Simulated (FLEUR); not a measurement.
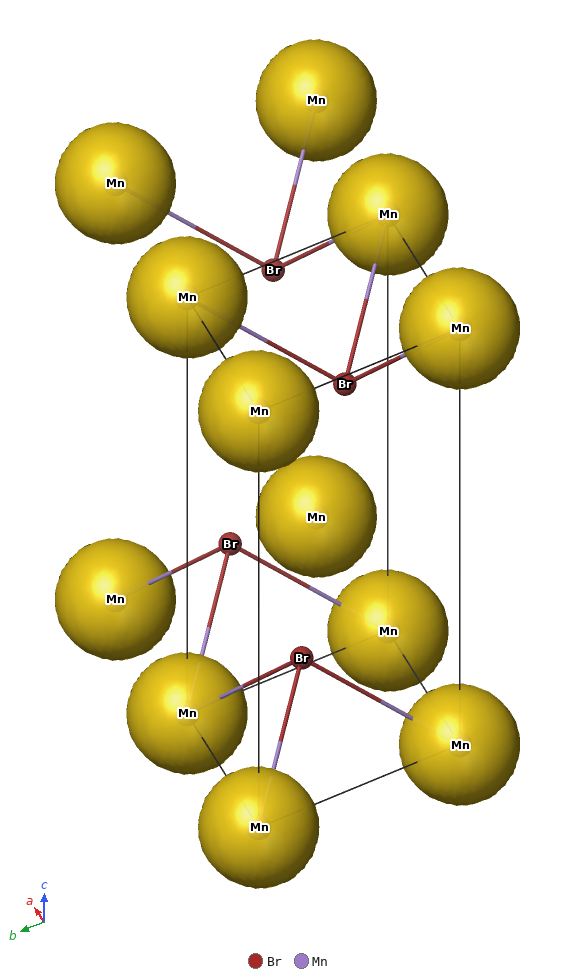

The picture shows: MnBr$_{2}$. Isosurfaces of the spin density (up minus down) at +0.4 (yellow) and −0.4 e/Å³ (cyan), seen at an oblique angle. Sticks mark near contacts.

Space group P-3m1; spin-polarised.

Method: Kohn-Sham DFT of a periodic cell, PBE, all-electron in FLEUR MaX-R8.1 (later development tree).

```
CELL_PARAMETERS angstrom
3.82000 0.00000 0.00000
-1.91000 3.30822 0.00000
0.00000 0.00000 6.19000
ATOMIC_POSITIONS crystal
Br 0.66667 0.33333 0.75000
Br 0.33333 0.66667 0.25000
Mn 0.00000 0.00000 0.00000
```

### Where is the spin, and how is it ordered?

The spin density sits on Mn: +4.4 μB in one cell of 3 atoms, with smaller moments on other sites: Br (up to +0.11 μB): parallel moments, as they must be, since the calculation's own cell holds one magnetic site. The cell of the calculation (3 atoms) carries 5.0 μB of net spin moment.

The PBE single point behind this (3 atoms in its input) took 9.2 min on one thread of Arm Neoverse V1. The command was `inpgen -f crystal.txt -profile fastHighL; fleur_MPI`. The host was shared with other jobs.
